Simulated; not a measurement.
# A sum rule for BAs

BAs (space group F4̄3m, No. 216), a = 4.777 Å. The run used PBE, from independent transitions between the bands, on a mesh of 12 × 12 × 12 k-points, with Gaussian lines of 0.25 eV full width.

By the Kramers–Kronig relation, ε₂ at all energies fixes ε₁ at zero, which with the ions held still is ε∞.

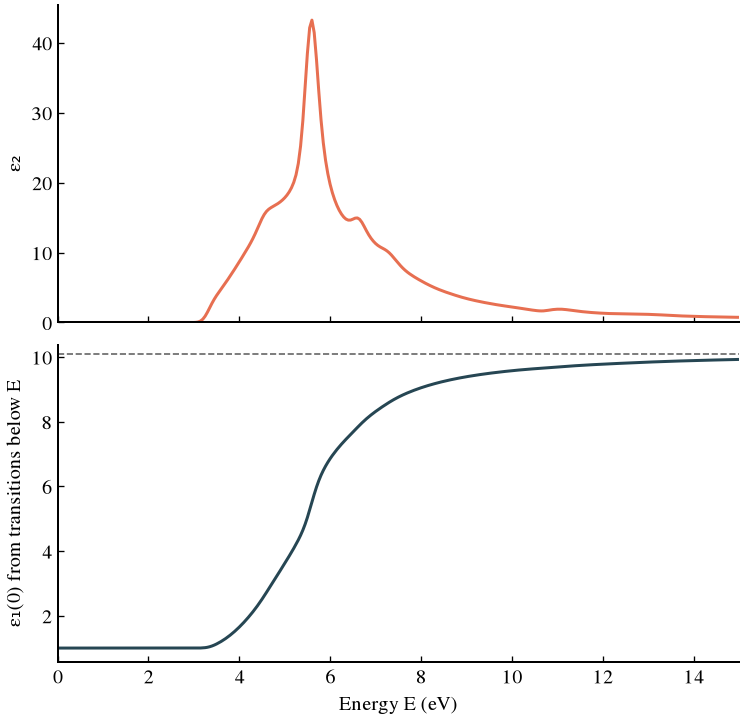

The lower curve adds up the transitions by ε₁(0) = 1 + (2/π) ∫ ε₂(E)/E dE, from zero to the energy on the axis. The dashed line marks where the run's own curve of ε₁ starts, 10.10. Half of what exceeds 1 is reached at 5.6 eV; transitions above 8 eV add 1.05. The integral ends at 9.92, so a small part comes from transitions beyond the plot. Weighted with E instead of 1/E, the same integral counts electrons: up to 15 eV it comes to 6.7 electrons for each BAs.

Local fields, left out here, as a rule lower ε∞. Excitons are missing, so measured absorption is stronger near its onset. PBE as a rule gives too small a gap, and with it too large a dielectric constant.

Unless a measurement is named, the values are calculated.

Cost of the run (SCF and optical response, PBE, BAs, 2 atoms, k-mesh 8×8×8, cutoff 420 eV, dense mesh 12×12×12): 5.6 s of wall time on 4 threads of Arm Neoverse V2, shared host.
